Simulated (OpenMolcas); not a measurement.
**V²⁺ among point charges: CASSCF levels and susceptibility**

Aim: the splitting of the states of V²⁺ in the field of 6 point charges, its lowest levels with spin-orbit coupling and its magnetic susceptibility.

Method: state-averaged CASSCF, spin-orbit coupling by RASSI with atomic mean-field integrals. Code: OpenMolcas 26.06.

1 further run of the same task is left out (it didn't finish).

**1. What is computed**

```
Species                           : V²⁺ (vanadium, Z = 23, 21 electrons)
Basis                             : ANO-RCC-VTZP [6s5p3d2f1g], 59 functions
Scalar Hamiltonian                : DKH2, point nucleus
Inactive shells                   : 1s 2s 2p 3s 3p
Active space                      : 3 electrons in 5 orbitals (3d)
Some configurations of this space : 3d3
Orbitals                          : optimised for each spin and parity, averaged over all roots
```

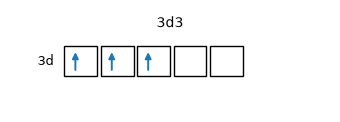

Outer shells as boxes.

The ion sits among 6 point charges of -1 e arranged as a tetragonal octahedron (D4h), 1.7 Å from the ion, with the axial distance 1.462 Å. The active orbitals were held to one l.

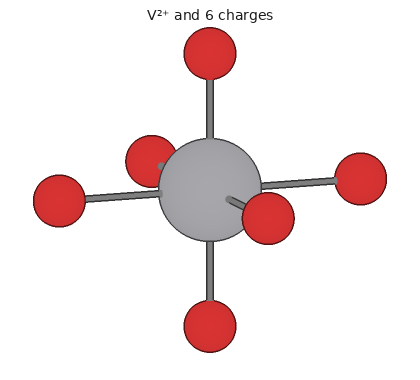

The ion and the point charges (red).

The work runs as a chain of OpenMolcas steps in one folder; each step below is one input file. Labels, J, g values, rates, χT and fits are worked out afterwards by a script from the matrices that RASSI stores. The input lists half of the charges; inversion (Group=XYZ) makes the rest.

**2. Basis and integrals**

Contents of a.inp:

```
&GATEWAY
Coord
1

V 0.0 0.0 0.0
Basis=ANO-RCC-VTZP
Group=XYZ
NoMove
AngMom=0.0 0.0 0.0
AMFI
XField
3 Angstrom 0
1.700000 0.000000 0.000000 -1.000000
0.000000 1.700000 0.000000 -1.000000
0.000000 0.000000 1.462000 -1.000000
&SEWARD
```

Launch:

```
OMP_NUM_THREADS=1 MOLCAS_MEM=1689 MOLCAS_PROJECT=a pymolcas a.inp > a.log
```

Standard output:

```text
Basis set label: V.ANO-RCC...6S5P3D2F1G.

      Electronic valence basis set:
      ------------------
      Associated Effective Charge  23.000000 au
      Associated Actual Charge     23.000000 au
      Nuclear Model: Point charge

      Shell  nPrim  nBasis  Cartesian Spherical Contaminant
         s      21       6        X
         p      15       5        X
         d      10       3                 X
         f       6       2                 X
         g       4       1                 X
                  Relativistic Douglas-Kroll-Hess integrals:
                    - DKH order of Hamiltonian: 2
                    - DKH order of Properties : 0
                  Atomic mean-field integrals
```

**3. Reference wave functions, quartets of even parity, 10 roots**

Contents of a.inp:

```
&RASSCF
FileOrb=start.orb
Symmetry=1
Spin=4
nActEl=3 0 0
Inactive=3 6
Ras2=5 0
CIRoot=10 10 1
SDav=10
CIMx=300
Iter=120 100
PrWF=0.3
OrbListing=Nothing
MaxOrb=0
SupSym
1
15 4 5 6 7 8 12 13 14 15 16 17 18 19 20 21
0
>>> COPY $Project.JobIph JOB001
```

Launch:

```
OMP_NUM_THREADS=1 MOLCAS_MEM=1689 MOLCAS_PROJECT=a pymolcas a.inp > a.log
```

start.orb holds the contracted functions of the basis, ordered by shell, or the orbitals of the step before.

Standard output:

```text
Wave function specifications:
      -----------------------------

      Number of closed shell electrons          18
      Number of electrons in active shells       3
      Max number of holes in RAS1 space          0
      Max nr of electrons in RAS3 space          0
      Number of inactive orbitals                9
      Number of active orbitals                  5
      Number of secondary orbitals              45
      Spin quantum number                      1.5
      State symmetry                             1
Orbital specifications:
      -----------------------

      Symmetry species                           1   2
                                                ag  au
      Frozen orbitals                            0   0
      Inactive orbitals                          3   6
      Active orbitals                            5   0
      RAS1 orbitals                              0   0
      RAS2 orbitals                              5   0
      RAS3 orbitals                              0   0
      Secondary orbitals                        22  23
      Deleted orbitals                           0   0
      Number of basis functions                 30  29
      Number of CSFs                            10
      Number of root(s) required                10
      Iter CI   SX   CI       RASSCF       Energy    max ROT     max BLB   max BLB  Level Ln srch  Step   QN
          iter iter root      energy       change     param      element    value   shift minimum  type update
 Nr of preliminary CI iterations:   1
        1   1   20    0  -951.34701582    0.00E+00  -2.63E-01*   6  12 2 -1.48E-01*  0.02   0.00    SX    NO
        2   1   21    0  -951.37332386   -2.63E-02*  3.35E-01*   4  10 2  7.52E-02*  0.07   0.00    SX    NO
        3   1   15    0  -951.30119656    7.21E-02* -3.19E-01*   6  12 2 -1.61E-01*  0.00   0.00    SX    NO
        4   1   20    0  -951.35180456   -5.06E-02*  4.40E-01*   4  10 2  1.89E-01*  0.12   0.00    SX    NO
        5   1   15    0  -951.23907928    1.13E-01* -1.17E-01*   4  10 2 -2.48E-01*  0.00   0.32    LS   YES
        6   1   15    0  -951.32645699   -8.74E-02*  1.52E-01*   4  10 2 -1.28E-01*  0.00   2.47    QN   YES
        7   1   17    0  -951.37752782   -5.11E-02* -1.24E-01*   6  12 2 -3.64E-02*  0.00   1.42    QN   YES
        8   1   20    0  -951.38069479   -3.17E-03*  1.18E-01*   4  10 2  1.71E-02*  0.05   0.61    QN   YES
        9   1   20    0  -951.38078243   -8.76E-05* -1.19E-01*   5  11 2 -1.73E-02*  0.00   0.51    SX   YES
       10   1   20    0  -951.37925794    1.52E-03*  1.25E-01*   4  10 2  3.51E-02*  0.06   0.42    SX   YES
       11   1   17    0  -951.37868934    5.69E-04* -9.56E-02    6  12 2 -2.80E-02*  0.00   0.49    SX   YES
        ...
       98   1   22    0  -951.38272762   -6.60E-07* -4.23E-04    8  21 1 -4.76E-05   0.07   0.88    QN   YES
       99   1   21    0  -951.38272765   -2.56E-08*  4.10E-04    8  21 1  4.11E-05   0.07   0.59    SX   YES
      100   1   22    0  -951.38272762    2.42E-08*  5.03E-04    8  16 1 -3.84E-05   0.07   0.42    SX   YES
      101   1   22    0  -951.38272762    2.42E-09   7.91E-04    6  17 1 -4.92E-05   0.07   0.49    SX   YES
      Convergence after101 iterations
      102   1   22    0  -951.38272757    5.62E-08*  7.91E-04    6  17 1  8.49E-05   0.07   0.49    SX   YES
      Natural orbitals and occupation numbers for root  1
      sym 1:   1.000000   1.000000   0.000000   1.000000   0.000000
      Natural orbitals and occupation numbers for root  2
      sym 1:   0.000000   1.000000   0.000000   1.000000   1.000000
      Natural orbitals and occupation numbers for root  3
      sym 1:   1.000000   0.743533   0.256467   0.256467   0.743533
::    RASSCF root number  1 Total energy:   -951.45740867
::    RASSCF root number  2 Total energy:   -951.42146481
::    RASSCF root number  3 Total energy:   -951.41653753
::    RASSCF root number  4 Total energy:   -951.41653302
::    RASSCF root number  5 Total energy:   -951.38172984
::    RASSCF root number  6 Total energy:   -951.38170828
::    RASSCF root number  7 Total energy:   -951.36931976
::    RASSCF root number  8 Total energy:   -951.33056651
::    RASSCF root number  9 Total energy:   -951.33053946
::    RASSCF root number 10 Total energy:   -951.32146778
```

**4. CASSCF: doublets of even parity, 40 roots**

Contents of a.inp:

```
&RASSCF
FileOrb=start.orb
Symmetry=1
Spin=2
nActEl=3 0 0
Inactive=3 6
Ras2=5 0
CIRoot=40 40 1
SDav=40
CIMx=300
Iter=120 100
PrWF=0.3
OrbListing=Nothing
MaxOrb=0
SupSym
1
15 4 5 6 7 8 12 13 14 15 16 17 18 19 20 21
0
LevShft=1.5
>>> COPY $Project.JobIph JOB002
```

Standard output:

```text
Wave function specifications:
      -----------------------------

      Number of closed shell electrons          18
      Number of electrons in active shells       3
      Max number of holes in RAS1 space          0
      Max nr of electrons in RAS3 space          0
      Number of inactive orbitals                9
      Number of active orbitals                  5
      Number of secondary orbitals              45
      Spin quantum number                      0.5
      State symmetry                             1
Orbital specifications:
      -----------------------

      Symmetry species                           1   2
                                                ag  au
      Frozen orbitals                            0   0
      Inactive orbitals                          3   6
      Active orbitals                            5   0
      RAS1 orbitals                              0   0
      RAS2 orbitals                              5   0
      RAS3 orbitals                              0   0
      Secondary orbitals                        22  23
      Deleted orbitals                           0   0
      Number of basis functions                 30  29
      Number of CSFs                            40
      Number of root(s) required                40
      Iter CI   SX   CI       RASSCF       Energy    max ROT     max BLB   max BLB  Level Ln srch  Step   QN
          iter iter root      energy       change     param      element    value   shift minimum  type update
 Nr of preliminary CI iterations:   1
        1   1    8    0  -951.29647752    0.00E+00   1.44E-02    4  12 1 -1.03E-02*  0.98   0.00    SX    NO
        2   1    9    0  -951.29763794   -1.16E-03*  7.59E-03    6  12 2 -9.83E-03*  0.97   0.00    SX    NO
        3   1    9    0  -951.29806430   -4.26E-04* -5.53E-03    6  12 2 -4.70E-03*  0.97   0.00    SX    NO
        4   1    8    0  -951.29826172   -1.97E-04* -3.77E-03    6  12 2 -3.23E-03*  0.96   0.00    SX    NO
        5   1    8    0  -951.29835632   -9.46E-05*  5.51E-03    6  12 2 -2.13E-03*  0.96   2.50    LS   YES
        6   1    7    0  -951.29843267   -7.64E-05*  2.88E-03    5  13 1 -5.80E-04*  0.96   1.53    LS   YES
        7   1    7    0  -951.29844311   -1.04E-05* -4.37E-04    6  19 1 -4.99E-04*  0.95   1.01    QN   YES
        8   1    7    0  -951.29844421   -1.10E-06*  4.43E-04    6  19 1 -2.28E-04*  0.95   2.02    LS   YES
        9   1    7    0  -951.29844459   -3.74E-07*  1.69E-04    6  14 1 -1.43E-04*  0.95   1.00    QN   YES
       10   1    6    0  -951.29844475   -1.61E-07*  2.53E-04    6  14 1 -1.05E-04*  0.95   2.50    LS   YES
       11   1    6    0  -951.29844487   -1.26E-07* -1.96E-04    3  11 1  8.94E-05   0.95   1.41    QN   YES
       12   1    5    0  -951.29844491   -3.22E-08*  3.45E-05    6  15 2 -3.12E-05   0.95   1.13    QN   YES
       13   1    5    0  -951.29844491   -2.81E-09  -2.71E-05    6  15 2 -1.08E-05   0.95   1.71    QN   YES
      Convergence after 13 iterations
       14   1    5    0  -951.29844491   -1.59E-09  -2.71E-05    3  12 2  7.81E-06   0.95   1.71    QN   YES
      Natural orbitals and occupation numbers for root  1
      sym 1:   1.719513   0.254778   0.024981   0.992293   0.008435
      Natural orbitals and occupation numbers for root  2
      sym 1:   1.719465   0.992287   0.024970   0.254838   0.008441
      Natural orbitals and occupation numbers for root  3
      sym 1:   0.939123   1.041237   0.007703   0.939108   0.072830
::    RASSCF root number  1 Total energy:   -951.39351052
::    RASSCF root number  2 Total energy:   -951.39350741
::    RASSCF root number  3 Total energy:   -951.39252232
::    RASSCF root number  4 Total energy:   -951.39123985
::    RASSCF root number  5 Total energy:   -951.38878474
::    RASSCF root number  6 Total energy:   -951.36686426
::    RASSCF root number  7 Total energy:   -951.36686416
::    RASSCF root number  8 Total energy:   -951.36680202
::    RASSCF root number  9 Total energy:   -951.36224847
::    RASSCF root number 10 Total energy:   -951.35623082
::    RASSCF root number 11 Total energy:   -951.35623050
::    RASSCF root number 12 Total energy:   -951.35186900
::    RASSCF root number 13 Total energy:   -951.34902745
::    RASSCF root number 14 Total energy:   -951.34444446
::    RASSCF root number 15 Total energy:   -951.34240550
::    RASSCF root number 16 Total energy:   -951.33314151
::    RASSCF root number 17 Total energy:   -951.33314001
::    RASSCF root number 18 Total energy:   -951.32383944
::    RASSCF root number 19 Total energy:   -951.32383921
::    RASSCF root number 20 Total energy:   -951.29822125
::    RASSCF root number 21 Total energy:   -951.29822017
::    RASSCF root number 22 Total energy:   -951.29758247
::    RASSCF root number 23 Total energy:   -951.29204688
::    RASSCF root number 24 Total energy:   -951.29049544
::    RASSCF root number 25 Total energy:   -951.28151189
::    RASSCF root number 26 Total energy:   -951.28151146
::    RASSCF root number 27 Total energy:   -951.27544893
::    RASSCF root number 28 Total energy:   -951.27544672
::    RASSCF root number 29 Total energy:   -951.26699532
::    RASSCF root number 30 Total energy:   -951.25920923
```

(Continued in part 2 of 2.)

The OpenMolcas run behind this took 53 s of wall time on one thread of Intel Xeon Platinum 8559C (Emerald Rapids). The host was shared, so the time is rough.
